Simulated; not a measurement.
Run report: C2H4BS (charge +1), geometry relaxation

System: C2H4BS, charge +1.
Method: RKS PBE0-D4/def2-TZVP.

Figures and captions count atoms from 1; the log counts them from 0 in places.

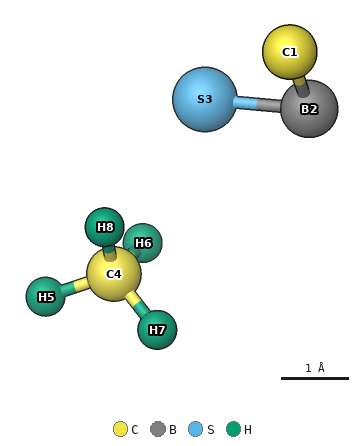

**Figure 1.** The structure as given in the input (ball-and-stick view, seen at an oblique angle; atoms are numbered from 1 in the order of the input).

Input
```yaml
crystal:
  periodic: [false, false, false]
  atoms:
    - {symbol: C, position_ang: [0.486398, 1.594692, -1.990062]}
    - {symbol: B, position_ang: [0.363238, 0.118137, -1.790409]}
    - {symbol: S, position_ang: [-0.932661, 0.314265, -0.777761]}
    - {symbol: C, position_ang: [-0.368737, -0.691065, 1.934945]}
    - {symbol: H, position_ang: [-0.936154, -0.731094, 2.889456]}
    - {symbol: H, position_ang: [-0.946511, -1.303569, 1.204857]}
    - {symbol: H, position_ang: [0.649554, -1.112603, 2.032184]}
    - {symbol: H, position_ang: [-0.288166, 0.392325, 1.680241]}
basis:
  gaussian: {orbitals: def2-TZVP}
total_charge: 1
hamiltonian: {xc: pbe0, dispersion: d4}
relax: {f_tol: 0.005, max_steps: 200}
```

Hardware: 2 threads of Arm Neoverse V1, 23 GiB of memory available, shared host.

Run as:
```bash
dft run in.yaml --threads 2 --pin off --events-out ev --progress --plain --max-ram 4352MiB
```

What the program printed
```
Functional definition: PBE0
  name "PBE0"
  cite "Adamo & Barone, J. Chem. Phys. 110, 6158 (1999) doi:10.1063/1.478522"
  cite "Perdew, Burke & Ernzerhof, Phys. Rev. Lett. 77, 3865 (1996) doi:10.1103/PhysRevLett.77.3865"
  parent pbe
  parameter a = 0.25
  parameter kappa = 0.804
  parameter beta = 0.06672455060314922
  exchange = (1 - a)*pbe_x(kappa = kappa, mu = beta*pi^2/3) + a*exact_x
  correlation = pbe_c(beta = beta)
976 factors; their error is unknown
mean field evaluation 1: about -13620.2550 eV, gradient 6.4e1 eV
mean field evaluation 2: about -13610.0085 eV, gradient 7.8e1 eV
mean field evaluation 4: about -13628.9696 eV, gradient 1.5e1 eV
mean field evaluation 8: about -13629.6543 eV, gradient 1.1e-1 eV
mean field evaluation 16: about -13629.6702 eV, gradient 4.2e-4 eV
mean field -13629.67024390 eV, -500.8811429410 hartree, gradient 2.6e-5 eV, S^2 0.000000; 0 other end points of the search recorded, 0 dependent functions left out
the calculation of the forces begins
reference -13629.67027588 eV, -500.8811441163 hartree; 18, 18 occupied and 136, 136 virtual orbitals, 976 factors
relax step   1: F+E_penalty+E_count = -13629.77319327 eV  Δ(F+E_penalty+E_count) = +0.000e0 eV  max|allowed force component| = 1.210e0 eV/Å  Δτ_max = 0.0000 Å  (31 SCF iters, accepted)
these checks for a lower state are left out or cut short: starts, cluster_reference, orbital_swaps, neighbouring_geometries, increment
976 factors; their error is unknown
mean field -13629.72444572 eV, -500.8831348212 hartree, gradient 1.8e-5 eV, S^2 0.000000; 0 other end points of the search recorded, 0 dependent functions left out
[... from here on the field's lines of each further geometry are left out, up to the last ...]
relax step   2: F+E_penalty+E_count = -13629.82364107 eV  Δ(F+E_penalty+E_count) = -5.045e-2 eV  max|allowed force component| = 1.295e0 eV/Å  Δτ_max = 0.1763 Å  (40 SCF iters, accepted)
relax step   3: F+E_penalty+E_count = -13629.85819723 eV  Δ(F+E_penalty+E_count) = -3.456e-2 eV  max|allowed force component| = 1.155e0 eV/Å  Δτ_max = 0.0708 Å  (36 SCF iters, accepted)
relax step   4: F+E_penalty+E_count = -13629.87178918 eV  Δ(F+E_penalty+E_count) = -1.359e-2 eV  max|allowed force component| = 1.086e0 eV/Å  Δτ_max = 0.1970 Å  (41 SCF iters, accepted)
relax step   5: F+E_penalty+E_count = -13629.88183710 eV  Δ(F+E_penalty+E_count) = -1.005e-2 eV  max|allowed force component| = 1.229e0 eV/Å  Δτ_max = 0.0936 Å  (35 SCF iters, accepted)
relax step   6: F+E_penalty+E_count = -13629.91437230 eV  Δ(F+E_penalty+E_count) = -3.254e-2 eV  max|allowed force component| = 3.486e-1 eV/Å  Δτ_max = 0.1554 Å  (41 SCF iters, accepted)
relax step   7: F+E_penalty+E_count = -13629.91928851 eV  Δ(F+E_penalty+E_count) = -4.916e-3 eV  max|allowed force component| = 6.787e-2 eV/Å  Δτ_max = 0.0707 Å  (36 SCF iters, accepted)
relax step   8: F+E_penalty+E_count = -13629.92045663 eV  Δ(F+E_penalty+E_count) = -1.168e-3 eV  max|allowed force component| = 9.141e-2 eV/Å  Δτ_max = 0.0809 Å  (35 SCF iters, accepted)
relax step   9: F+E_penalty+E_count = -13629.92110797 eV  Δ(F+E_penalty+E_count) = -6.513e-4 eV  max|allowed force component| = 9.890e-2 eV/Å  Δτ_max = 0.0501 Å  (35 SCF iters, accepted)
relax step  10: F+E_penalty+E_count = -13629.92168232 eV  Δ(F+E_penalty+E_count) = -5.743e-4 eV  max|allowed force component| = 6.547e-2 eV/Å  Δτ_max = 0.0309 Å  (36 SCF iters, accepted)
relax step  11: F+E_penalty+E_count = -13629.92205889 eV  Δ(F+E_penalty+E_count) = -3.766e-4 eV  max|allowed force component| = 2.144e-2 eV/Å  Δτ_max = 0.0340 Å  (36 SCF iters, accepted)
relax step  12: F+E_penalty+E_count = -13629.92209562 eV  Δ(F+E_penalty+E_count) = -3.673e-5 eV  max|allowed force component| = 1.868e-2 eV/Å  Δτ_max = 0.0188 Å  (36 SCF iters, accepted)
the calculation of the forces begins
reference -13629.82034409 eV, -500.8866590211 hartree; 18, 18 occupied and 136, 136 virtual orbitals, 976 factors
relax step  13: F+E_penalty+E_count = -13629.92217730 eV  Δ(F+E_penalty+E_count) = -8.168e-5 eV  max|allowed force component| = 4.692e-3 eV/Å  Δτ_max = 0.0162 Å  (36 SCF iters, accepted)
976 factors; their error is unknown
mean field evaluation 128: about -13629.8203 eV, gradient 3.0e-3 eV
```

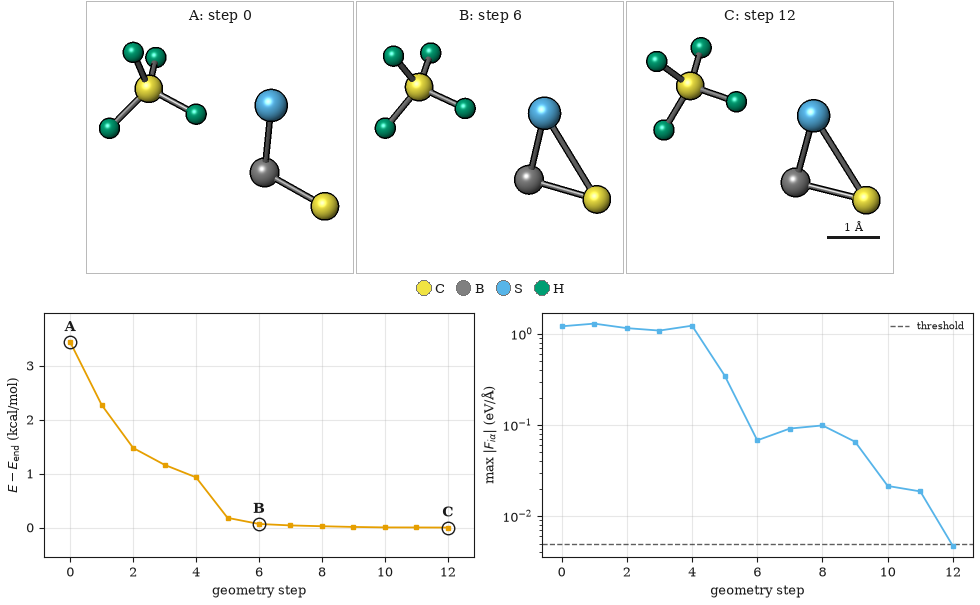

**Figure 2.** Frames of the relaxation (ball-and-stick view, seen at a tilt) above the curves, on which the letters mark them (the first geometry is step 0 here and step 1 in the log).

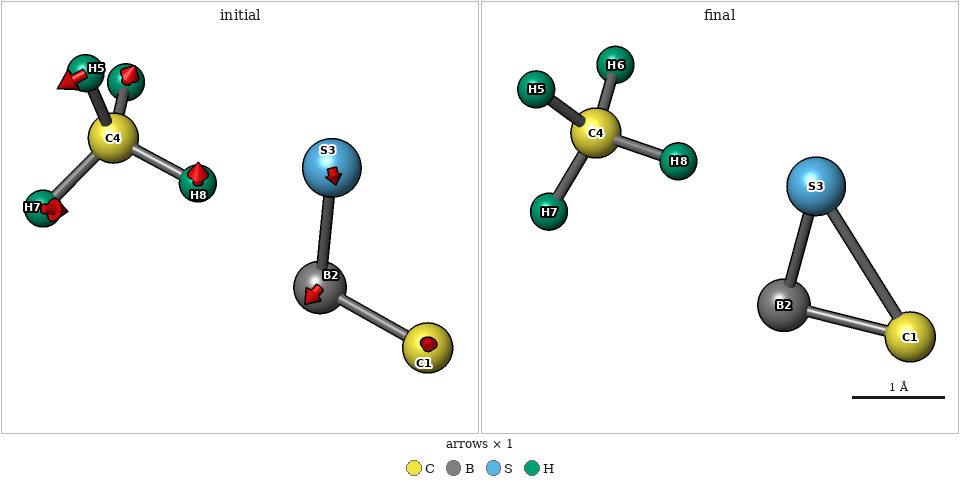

**Figure 3.** Before (left) and after (right) the relaxation, at one scale (ball-and-stick view, seen at a tilt). The red arrows give the displacements, at true length. H5 moves most after the best rigid fit: 0.37 Å. By element the largest moves are H 0.37 Å, B 0.27 Å, S 0.21 Å, C 0.20 Å. Among the contacts that change: C1–S3 2.263 → 2.007 Å, B2–S3 1.656 → 1.630 Å, C4–H8 1.116 → 1.095 Å, C4–H5 1.111 → 1.092 Å. Among the angles that change: C1–B2–S3 91.7° → 80.1°, H5–C4–H7 112.4° → 109.0°, H6–C4–H8 114.9° → 112.2°. The energy falls by 3.44 kcal/mol in 12 geometry steps. Largest force component: 1.2 eV/Å at the start, 0.0047 eV/Å at the end. (Atoms are counted from 1 in the order of the input.)

```
mean field -13629.82031238 eV, -500.8866578559 hartree, gradient 1.5e-5 eV, S^2 0.000000; 1 other end points of the search recorded, 0 dependent functions left out
the calculation of the forces begins
reference -13629.82034409 eV, -500.8866590211 hartree; 18, 18 occupied and 136, 136 virtual orbitals, 976 factors
Total energy: -13629.92220901 eV, -500.8904024880 hartree
Atom 0 at     0.370898     1.486790    -2.113186 Å, force     0.000769    -0.001541    -0.000866 eV/Å
Atom 1 at     0.605912     0.086424    -1.679905 Å, force     0.002256     0.002016    -0.003360 eV/Å
Atom 2 at    -0.765100     0.407649    -0.859132 Å, force    -0.002374    -0.000695     0.004692 eV/Å
Atom 3 at    -0.430743    -0.676227     1.948199 Å, force    -0.002152     0.000424    -0.000339 eV/Å
Atom 4 at    -0.643974    -0.936534     2.986651 Å, force    -0.000406    -0.000026    -0.000248 eV/Å
Atom 5 at    -1.170977    -1.195050     1.330707 Å, force     0.000498    -0.000479    -0.000189 eV/Å
Atom 6 at     0.578506    -1.004072     1.699861 Å, force     0.000397     0.000189     0.000031 eV/Å
Atom 7 at    -0.517561     0.412109     1.870256 Å, force     0.001012     0.000112     0.000280 eV/Å
Dipole moment:     0.277617    -0.285556    -0.499134 e Å
```

Trajectory as extended XYZ (Å, eV, eV/Å), 13 frames, from step=1 to step=13
```
8
Properties=species:S:1:pos:R:3:forces:R:3 step=1 energy=-13629.77319
C     0.4864    1.5947   -1.9901   -0.3893  -0.5104   0.3209
B     0.3632    0.1181   -1.7904   -0.8295   0.3031   0.6543
S    -0.9327    0.3143   -0.7778    1.2098   0.2406  -1.0582
C    -0.3687   -0.6911    1.9349   -0.0826   0.0502   0.2015
H    -0.9362   -0.7311    2.8895    0.4019  -0.0504  -0.4841
H    -0.9465   -1.3036    1.2049    0.2915   0.3603   0.3017
H     0.6496   -1.1126    2.0322   -0.5436   0.2005   0.0144
H    -0.2882    0.3923    1.6802   -0.0583  -0.5939   0.0495
8
Properties=species:S:1:pos:R:3:forces:R:3 step=2 energy=-13629.82364
C     0.4370    1.6075   -2.1345   -0.3341  -0.7039   0.3893
B     0.4703    0.1498   -1.7514   -0.9293   0.5573   0.3922
S    -0.9561    0.3772   -0.9408    1.2948   0.1259  -0.7321
C    -0.3784   -0.7107    1.9908   -0.1121   0.0659   0.0424
H    -0.8899   -0.7866    2.9604    0.2006  -0.0470  -0.2218
H    -0.9859   -1.2740    1.2620    0.1258   0.1970   0.1184
H     0.6250   -1.1471    2.0326   -0.1870   0.0572   0.0572
H    -0.2950    0.3651    1.7644   -0.0586  -0.2523  -0.0455
8
Properties=species:S:1:pos:R:3:forces:R:3 step=3 energy=-13629.85820
C     0.3989    1.5808   -2.0811   -0.2723  -0.5497   0.3204
B     0.4792    0.1315   -1.6953   -0.8504   0.4502   0.3495
S    -0.9480    0.3777   -0.8960    1.1555   0.0922  -0.6736
C    -0.3753   -0.7013    1.9618   -0.0726   0.0142   0.0119
H    -0.8897   -0.7639    2.9248    0.0685  -0.0132  -0.0983
H    -0.9767   -1.2593    1.2307    0.0463   0.0517   0.0727
H     0.6186   -1.1479    2.0255   -0.0618   0.0255  -0.0011
H    -0.2801    0.3635    1.7130   -0.0133  -0.0709   0.0184
8
Properties=species:S:1:pos:R:3:forces:R:3 step=4 energy=-13629.87179
C     0.3690    1.5546   -1.9715    0.0852  -0.4550  -0.0298
B     0.4512    0.0551   -1.8748   -1.0862   0.8167   0.8724
S    -0.8077    0.4231   -0.8372    0.9877  -0.3467  -0.8858
C    -0.3951   -0.6877    1.9674    0.2018  -0.0599  -0.1376
H    -0.8667   -0.8143    2.9363   -0.1423   0.0442   0.1288
H    -0.9774   -1.2422    1.2308   -0.1330  -0.1578  -0.0468
H     0.6168   -1.0851    1.9996    0.0737  -0.0051  -0.0239
H    -0.3632    0.3776    1.7329    0.0131   0.1637   0.1227
8
Properties=species:S:1:pos:R:3:forces:R:3 step=5 energy=-13629.88184
C     0.3863    1.5711   -2.0619   -0.0110   0.3086  -0.0372
B     0.4460    0.1099   -1.9100    1.2281  -0.6075  -0.9358
S    -0.7563    0.3946   -0.9037   -1.2292   0.2945   1.0078
C    -0.4026   -0.6973    1.9997    0.0134   0.0169  -0.0739
H    -0.8476   -0.8532    2.9828    0.0055  -0.0064   0.0151
H    -1.0209   -1.2396    1.2759   -0.0046   0.0076   0.0059
H     0.6141   -1.0868    1.9841    0.0062  -0.0072   0.0124
H    -0.3922    0.3823    1.8166   -0.0084  -0.0065   0.0057
8
Properties=species:S:1:pos:R:3:forces:R:3 step=6 energy=-13629.91437
C     0.3427    1.5483   -2.0615    0.0454  -0.2811   0.0417
B     0.5217    0.0918   -1.7755   -0.2792   0.3486   0.1023
S    -0.8325    0.4052   -0.9071    0.2447  -0.0736  -0.1205
C    -0.3944   -0.6912    1.9732    0.0195   0.0463  -0.0207
H    -0.8382   -0.8447    2.9579    0.0068  -0.0043  -0.0115
H    -1.0295   -1.2114    1.2475   -0.0038  -0.0042   0.0103
H     0.6130   -1.1073    1.9490   -0.0277   0.0103  -0.0061
H    -0.3558    0.3904    1.8001   -0.0056  -0.0420   0.0046
8
Properties=species:S:1:pos:R:3:forces:R:3 step=7 energy=-13629.91929
C     0.3492    1.5315   -2.0543   -0.0179   0.0652  -0.0121
B     0.5371    0.0944   -1.7457   -0.0191  -0.0679   0.0409
S    -0.8151    0.3875   -0.8822    0.0429   0.0024  -0.0210
C    -0.4013   -0.6839    1.9590   -0.0166  -0.0116  -0.0082
H    -0.7941   -0.8581    2.9623    0.0078   0.0025  -0.0117
H    -1.0671   -1.2040    1.2608    0.0011   0.0004   0.0136
H     0.6081   -1.0856    1.8819    0.0061  -0.0008  -0.0054
H    -0.3898    0.3993    1.8017   -0.0043   0.0098   0.0039
8
Properties=species:S:1:pos:R:3:forces:R:3 step=8 energy=-13629.92046
C     0.3467    1.5160   -2.0570   -0.0018   0.0154  -0.0089
B     0.5753    0.0970   -1.6895   -0.0282  -0.0080   0.0203
S    -0.8095    0.3796   -0.8756    0.0361  -0.0066  -0.0153
C    -0.4100   -0.6794    1.9458   -0.0037  -0.0696   0.0185
H    -0.7384   -0.8682    2.9722    0.0419   0.0200  -0.0914
H    -1.1146   -1.2004    1.2852    0.0373   0.0293   0.0427
H     0.5998   -1.0694    1.8030   -0.0717   0.0228   0.0185
H    -0.4223    0.4058    1.7995   -0.0100  -0.0032   0.0155
8
Properties=species:S:1:pos:R:3:forces:R:3 step=9 energy=-13629.92111
C     0.3582    1.5130   -2.0659    0.0009   0.0019  -0.0049
B     0.5877    0.0943   -1.6960    0.0157  -0.0053  -0.0060
S    -0.7911    0.3788   -0.8750   -0.0149   0.0032   0.0118
C    -0.4189   -0.6779    1.9478    0.0183  -0.0581   0.0061
H    -0.7004   -0.8883    2.9843    0.0456   0.0207  -0.0989
H    -1.1417   -1.2010    1.3093    0.0372   0.0378   0.0396
H     0.5918   -1.0472    1.7588   -0.0890   0.0241   0.0384
H    -0.4586    0.4095    1.8202   -0.0138  -0.0244   0.0139
8
Properties=species:S:1:pos:R:3:forces:R:3 step=10 energy=-13629.92168
C     0.3617    1.5038   -2.0730   -0.0006  -0.0050  -0.0007
B     0.5970    0.0914   -1.6818    0.0037   0.0026  -0.0036
S    -0.7870    0.3794   -0.8705   -0.0010   0.0042   0.0013
C    -0.4225   -0.6755    1.9442    0.0185  -0.0209   0.0115
H    -0.6776   -0.9030    2.9829    0.0246   0.0115  -0.0655
H    -1.1546   -1.1950    1.3151    0.0198   0.0211   0.0255
H     0.5866   -1.0334    1.7316   -0.0584   0.0177   0.0247
H    -0.4766    0.4134    1.8349   -0.0066  -0.0312   0.0066
8
Properties=species:S:1:pos:R:3:forces:R:3 step=11 energy=-13629.92206
C     0.3724    1.5011   -2.0957   -0.0036  -0.0056   0.0027
B     0.6028    0.0910   -1.6927   -0.0129   0.0043   0.0084
S    -0.7716    0.3950   -0.8701    0.0170  -0.0011  -0.0058
C    -0.4290   -0.6779    1.9494   -0.0053   0.0093   0.0029
H    -0.6517   -0.9180    2.9910    0.0052   0.0040  -0.0064
H    -1.1692   -1.2023    1.3366    0.0028   0.0072  -0.0040
H     0.5790   -1.0183    1.7128   -0.0033   0.0033   0.0008
H    -0.5057    0.4104    1.8522    0.0001  -0.0214   0.0015
8
Properties=species:S:1:pos:R:3:forces:R:3 step=12 energy=-13629.92210
C     0.3708    1.4930   -2.0982   -0.0003  -0.0187   0.0062
B     0.6040    0.0851   -1.6880   -0.0065   0.0162   0.0001
S    -0.7620    0.3957   -0.8542    0.0056   0.0054  -0.0131
C    -0.4310   -0.6752    1.9456    0.0028   0.0166   0.0023
H    -0.6433   -0.9285    2.9857   -0.0045  -0.0035   0.0091
H    -1.1727   -1.1960    1.3322   -0.0087  -0.0081  -0.0043
H     0.5772   -1.0062    1.6986    0.0102  -0.0028  -0.0032
H    -0.5161    0.4131    1.8618    0.0015  -0.0052   0.0031
8
Properties=species:S:1:pos:R:3:forces:R:3 step=13 energy=-13629.92218
C     0.3709    1.4868   -2.1132    0.0008  -0.0015  -0.0009
B     0.6059    0.0864   -1.6799    0.0023   0.0020  -0.0034
S    -0.7651    0.4076   -0.8591   -0.0024  -0.0007   0.0047
C    -0.4307   -0.6762    1.9482   -0.0022   0.0004  -0.0003
H    -0.6440   -0.9365    2.9867   -0.0004   0.0000  -0.0002
H    -1.1710   -1.1950    1.3307    0.0005  -0.0005  -0.0002
H     0.5785   -1.0041    1.6999    0.0004   0.0002   0.0000
H    -0.5176    0.4121    1.8703    0.0010   0.0001   0.0003
```

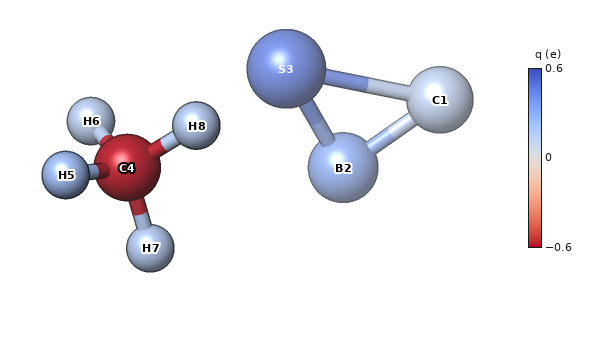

**Figure 4.** Mulliken charges, as the colour of each atom (ball-and-stick view, seen at a tilt; atoms are numbered from 1 in the order of the input). By element: C −0.57 to +0.13, B +0.33, S +0.46 and H +0.14 to +0.20 e.

Key numbers

```json
{"quantity": "outcome", "value": "converged"}
{"quantity": "total energy", "value": "−13629.9222 eV"}
{"quantity": "mean-field energy", "value": "−13629.8203 eV"}
{"quantity": "dispersion energy", "value": "−0.1019 eV"}
{"quantity": "SCF solution under orbital rotations", "value": "stable"}
{"quantity": "largest force (length of the vector) at the end", "value": "0.005 eV/Å"}
{"quantity": "wall time", "value": "41 s (CPU time 77 s)"}
{"quantity": "peak memory", "value": "0.29 GiB"}
```
